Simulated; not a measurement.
# Charge state 0 of Sr_Si in Si3N4 (P6_3/m), part 2 of 2

Aim: the structure, spin and electronic states of Sr_Si in Si3N4 (P6_3/m) with charge 0. The model is a cell of 126 host atoms with 1 Si taken out and 1 Sr put in.

Plane-wave PAW DFT, PBEsol; relaxation and single points of a defect supercell.

So far: The structure; Geometry, PBEsol.

## (2) Geometry, PBEsol (continued)

Level of this step: plane-wave PAW DFT, PBEsol; relaxation of all atoms of a defect supercell; PAW set soft_1.

Relaxation path:

```csv
step,energy less that of the first step (eV),largest force component (eV/Å)
1,0.0000,14.0796
2,-9.8343,7.6034
3,-14.5905,3.1987
4,-16.0742,0.5722
5,-16.2751,0.8494
6,-16.3363,0.3597
7,-16.3668,0.1623
8,-16.3703,0.0467
9,-16.3712,0.0249
10,-16.3715,0.0136
```

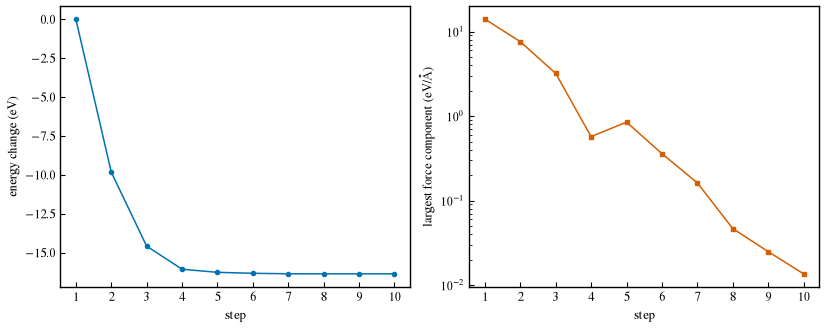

Energy and largest force along the relaxation.

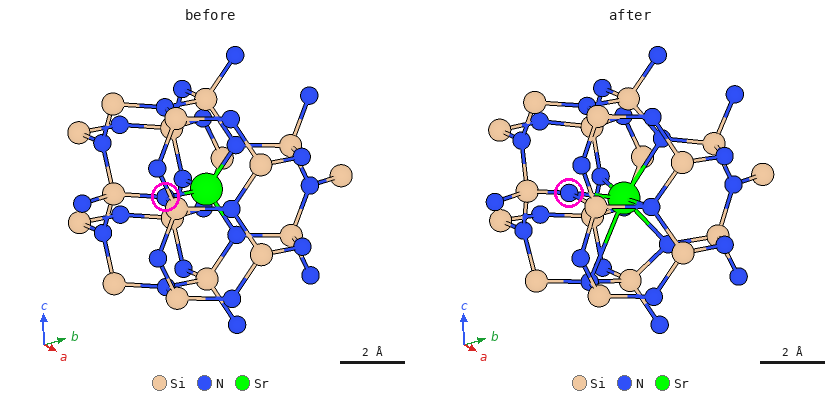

Before and after: the atoms that start within 5 Å of the centre. N62, which moves most, is ringed if it is among them.

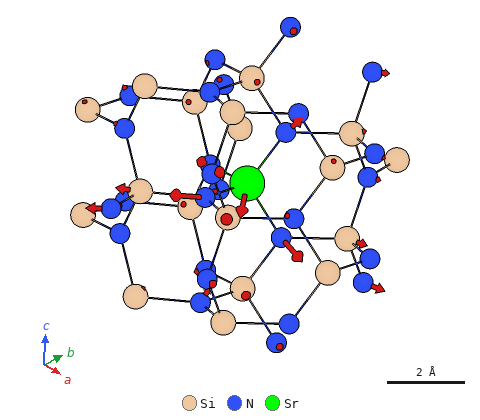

Displacements in the relaxation from the typed sites near the centre, exaggerated, the mean shift taken out; the longest in the cell stands for 0.75 Å.

The atoms that moved most (Å, from the sites as typed, ahead of the random displacement, the mean shift of all atoms taken out):

```csv
atom,dx,dy,dz,length
N62,0.565,-0.453,0.192,0.749
N71,-0.313,0.271,-0.409,0.582
Sr44,0.369,-0.046,-0.261,0.454
N76,0.022,-0.270,-0.002,0.271
Si56,0.251,-0.011,0.052,0.256
N116,0.183,0.135,0.096,0.247
Si52,0.054,-0.232,0.041,0.242
N113,0.019,0.166,0.173,0.241
```

The largest force component ends at 0.0136 eV/Å, within the tolerance of 0.02 eV/Å. The energy fell by 16.37 eV, counted from the randomly displaced start.

Neighbours of Sr44 at the end:

```csv
atom,distance (Å)
N71,2.166
N62,2.193
N113,2.252
N67,2.260
N83,2.734
Si2,2.811
N20,2.871
Si56,2.897
```

## (3) Levels and charges at this geometry

The relaxed structure is kept and the sampling changed to a 2×2×2 shifted mesh. This run also reports how far each state near the gap is spread.

The sampling is now a 2×2×2 shifted mesh.

Contents of q0.point/input.yaml:

```yaml
crystal:
  checkpoint: "../q0.relax.run"
  host: checkpoint
basis:
  ecutwfc: 420
  xc_grid: 2
hamiltonian:
  xc: pbesol
  pseudopotentials: { kind: paw, paw: { folder: soft_1 }, xc_functional: pbe }
kpoints:
  mp_grid: { grid: [2, 2, 2], shift: [0.5, 0.5, 0.5] }
scf:
  occupations: { method: fermi_dirac, width: 0.01 }
  max_iter: 100
output:
  forces: true
  eigenvalues: true
  charged_corrections:
    epsilon: [4.29, 4.29, 4.37]
    static_epsilon: [8.29, 8.29, 8.25]
    defect_position: [0.352834, 0.473222, 0.583333]
  eigenstates: { localisation: true }
  populations: true
  band_densities: [{ bands: [v1, v1] }, { bands: [c1, c1] }]
  write_density: true
  write_potential: true
  volumetric_format: npy
  elf: true
checkpoint:
  read: "../q0.relax.run"
  write: "../q0.point.run"
  compress: false
  write_wavefunctions: false
  write_every: 100000
```

Launch:

```console
dft run input.yaml --threads 4 --pin off --max-ram 15073MiB --backend cpu --events-out ev --progress --plain --runs-dir out
```

Numbers of over 12 decimals in the logs are rounded to 6 here.

The program printed:

```text
[...]
crystal.checkpoint: the structure is that of <dir>, a `relax` run, at its step 10: its result, under pbesol at a charge of 0 e; 126 atoms read, 0 with a starting moment; crystal.structure_sha256 for this input is
[...]
Crystal: 126 atoms, lattice volume = 1318.628 Å³
Basis set: ecut = 420 eV, 25805 PW (Γ), exchange–correlation on 180×180×120 points (8 copies of the dense FFT grid, shifted against one another)
Bands: 417, of which v1, the nominal top of the filled ones, is band 291 counted from 1 (290 counted from 0)
Symmetry: 1 space group operations
[...]
k-points: 4 of 8 (time reversal used)
[...]
Stability of the state it starts from, as read at its close in the unpolarized treatment: not read negative (Ritz values of 1 − χ₀K, real part plus size of imaginary part, from 1.1 to 1.4, by its mixing steps under no symmetry)
[...]
iter 1 solved again at ethr=7.12e-6 eV; its pass at ethr=3.10e-3 eV (dr2=4.14e-2 eV) is discarded
[...]
SCF iter  10: F=-63826.756978 eV  HF=-63826.756978 eV  |F-HF|=3.19e-8  |Δ(HF+E_count)|=   2.19e-8  Δρ=1.28e-6  dr2=3.69e-8  ethr=1.72e-11  ⟨swp⟩=17.0  Hψ=11025  notcnv=0
SCF 1 converged in 10 iterations: F = -63826.756978 eV  dr2 = 3.69e-8
[...]
SCF converged after 10 iterations
Free energy (F): -63826.756978 eV
[...]
Internal energy: -63826.753144 eV  (E = F + TS)
E sigma→0 (E₀):  -63826.755061 eV
Entropy (-TS):   -0.003834 eV (-0.030 meV/atom)
Fermi energy:    8.276442 eV
[...]
--- Forces (eV/Å), atoms counted from 1 ---
  atom   1  Si     0.03683975    -0.02051973     0.01148720
  atom   2  Si     0.00886888     0.02284467    -0.04321284
  [... 41 atoms left out ...]
  atom  44  Sr    -0.03957828    -0.04043601     0.04795461
  [... 4 atoms left out ...]
  atom  49  Si    -0.00990185    -0.02303268    -0.02900753
  [... 12 atoms left out ...]
  atom  62  N     -0.02670546     0.02931135     0.00901060
  [... 4 atoms left out ...]
  atom  67  N      0.03161745     0.00624955    -0.02496831
  [... 3 atoms left out ...]
  atom  71  N     -0.02454624     0.02248432     0.01966305
  [... 11 atoms left out ...]
  atom  83  N     -0.02124401     0.00690512    -0.00192767
  [... 2 atoms left out ...]
  atom  86  Si     0.05634326     0.03402190    -0.01330279
  [... 4 atoms left out ...]
  atom  91  Si    -0.02171445     0.00228540     0.03908439
  [... 21 atoms left out ...]
  atom 113  N      0.00800464     0.02491236     0.01474626
  [... 13 atoms left out ...]
  max |Σ_I F_I| component: 5.52e-5 eV/Å
--- Band table (eV) ---
[...]
[... further k-points left out ...]
--- Löwdin populations: 126 sites ---
  site symbol       q [e]
     0     Si      2.6423
     1     Si      2.7085
  [... 41 atoms left out ...]
    43     Sr      8.1027
  [... 4 atoms left out ...]
    48     Si      2.6677
  [... 12 atoms left out ...]
    61      N      5.8982
  [... 4 atoms left out ...]
    66      N      6.0482
  [... 3 atoms left out ...]
    70      N      5.9407
  [... 11 atoms left out ...]
    82      N      5.9112
  [... 2 atoms left out ...]
    85     Si      2.6806
  [... 4 atoms left out ...]
    90     Si      2.6610
  [... 21 atoms left out ...]
   112      N      6.0468
  [... 13 atoms left out ...]
  spilling = 0.014382 (of n_electrons = 582.000000)
--- Band densities, each state counted as filled ---
  window                                       electrons  max residual (eV)  cut levels
  bands: [v1, v1]                               2.000000             2.1e-9           0
  bands: [c1, c1]                               2.000000             4.2e-7           0
```

Run time: 5.2 min. Hardware: 4 threads of Arm Neoverse V1, shared host; peak memory 9 GiB.

Under PBEsol at a 2×2×2 shifted mesh the largest force component on this structure is 0.06 eV/Å.

From eigenstates.tsv, first k-point; energies on the run's zero. The participation number counts the atoms that a state is spread over, of 126; bands count from 0.

```csv
spin,band,energy (eV),occupation,participation,largest share on,share
both,285,7.785,2.00,33.8,N62,0.08
both,286,7.807,2.00,28.3,N62,0.08
both,287,7.864,2.00,33.1,N108,0.08
both,288,7.941,2.00,36.5,N113,0.07
both,289,8.004,2.00,47.4,N106,0.06
both,290,8.189,2.00,9.3,N67,0.29
both,291,8.321,0.02,9.9,N62,0.23
both,292,12.594,0.00,49.0,Si56,0.07
both,293,12.675,0.00,60.3,Si56,0.06
both,294,12.834,0.00,97.6,Si56,0.03
both,295,12.874,0.00,94.4,Si56,0.02
```

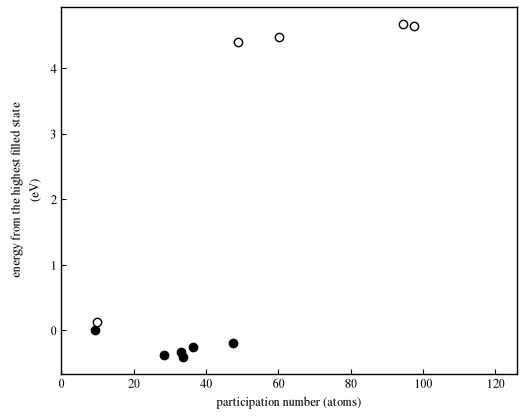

States next to the filling edge at the first k-point: energy against spread. Filled marks are occupied, open marks empty.

Under PBEsol at the first k-point of a 2×2×2 shifted mesh, the highest filled state is spread over 9 of 126 atoms, and the lowest empty one, 0.13 eV above it, is spread over 10 of 126 atoms.

Valence electrons by atom (Löwdin), nearest atoms first, with the excess over far atoms of the same element, which can also hold differences between inequivalent host sites (the log counts sites from 0):

```csv
atom,distance from the centre (Å),electrons,excess
Sr44,0.46,8.103,-
N67,1.96,6.048,0.144
N113,1.97,6.047,0.143
N71,2.26,5.941,0.036
N62,2.47,5.898,-0.006
Si86,2.87,2.681,0.039
N83,3.03,5.911,0.007
Si2,3.03,2.709,0.067
```

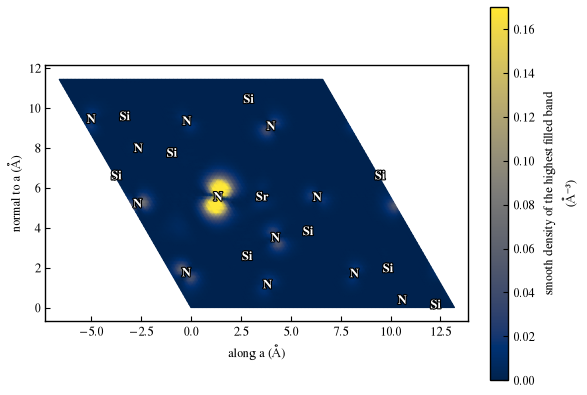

Smooth density of the highest filled band in the ab plane at fractional z = 0.583, through the centre, with atoms of Si and Sr and N within 0.45 Å of it.

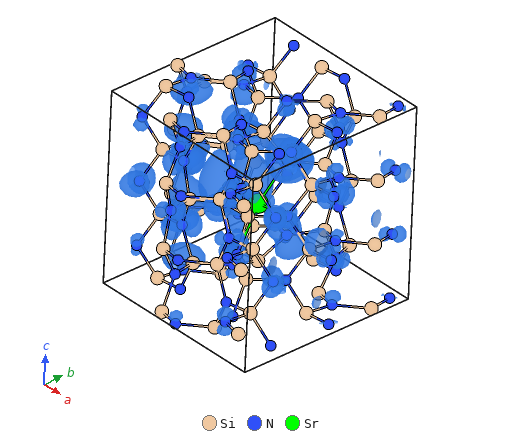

Surface of smooth density of the highest filled band = 0.0054 Å⁻³, which holds about 70 % of the integral of its size.

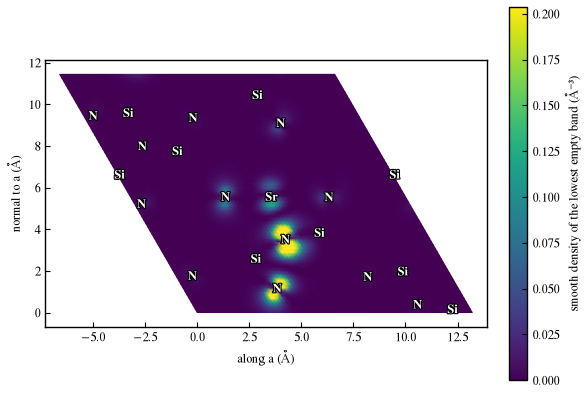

Smooth density of the lowest empty band in the ab plane at fractional z = 0.583, through the centre, with atoms of Si and Sr and N within 0.45 Å of it.

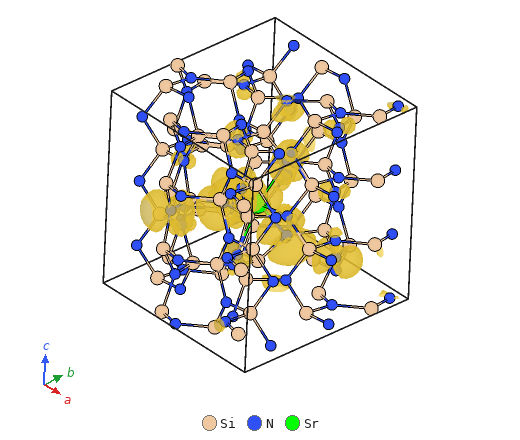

Surface of smooth density of the lowest empty band = 0.0089 Å⁻³, which holds about 70 % of the integral of its size.

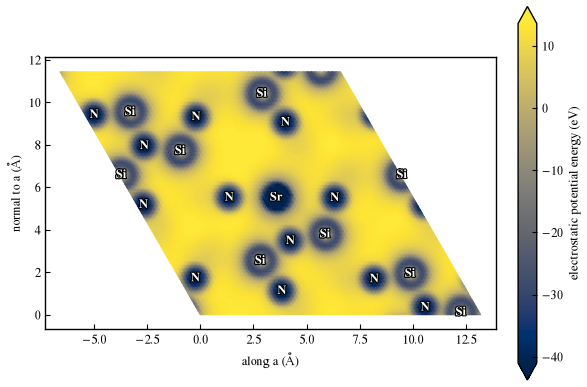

Electrostatic potential energy in the ab plane at fractional z = 0.583, through the centre, with atoms of Si and Sr and N within 0.45 Å of it. With pseudopotentials it is smooth inside the atoms' cores, unlike the true potential.

From the caveats of place-levels on the PBEsol run of this state at a 2×2×2 shifted mesh, each cut to its opening words:

- charge 0: the far atoms show a dipole or second moment of the defect's charge, for which the correction takes or leaves out 0.053 eV: further moments aren't read, and [...]

## (4) Results

```json
{
 "charge": "0",
 "total moment": "none, the run has no spin polarisation",
 "energy over the lowest state of this charge, uncorrected": "0.05 eV",
 "energy gained in the first finished relaxation of this state as set up": "16.37 eV, from the randomly displaced start",
 "largest displacement from the ideal sites": "0.75 Å",
 "neighbours of Sr44": "N 2.17, N 2.19, N 2.25, N 2.26, N 2.73, Si 2.81, N 2.87 Å",
 "move of Sr44 off its site": "0.45 Å",
 "highest filled state at the first k-point": "spread over 9 of 126 atoms",
 "lowest empty state at the first k-point": "0.13 eV above it, spread over 10 of 126 atoms"
}
```

In words: At charge 0 the cell relaxes by 16.37 eV from its start (a figure that depends in part on that start) in its first finished relaxation; after the last one (PBEsol) atoms stand up to 0.75 Å from the ideal sites; at the first k-point the highest filled state is spread over 9 of 126 atoms and the lowest empty one lies 0.13 eV above it. place-levels (PBEsol) holds charge 0 at 2 μB (lowest) and 0 μB (0.05 eV over the lowest), and puts (+1/0) at -0.03 eV (with band filling) and (0/−1) at 0.21 eV above the valence top, with a gap of 4.19 eV. Another run of this charge, with another spin or start, lies 0.05 eV lower under PBEsol at a 2×2×2 shifted mesh, a margin that sampling or further relaxation can turn. The energy fell by 16.371 eV from the randomly displaced start; against the sites as typed, N62 ends farthest off, by 0.75 Å, once the mean shift is taken out. What this leaves open: the images are only 8.7 Å apart; PBEsol makes the gap too small and tends to spread out bound carriers.

[Logs are printed without paths, hosts, clocks, repeated set-up lines and the standing remarks that a program may print on its own settings, such as how far it seeks lower states.]

[Hosts, paths, dates, database ids (printed as entryN), source tags and the programs' standing remarks are cut or masked in the printed files.]

[A defect's name tells the site on which it was built; relaxed atoms can leave that site.]

[For some hosts the program warned that the k-mesh of the response run may be too coarse for force constants and the static dielectric constant; such warnings are not shown here.]
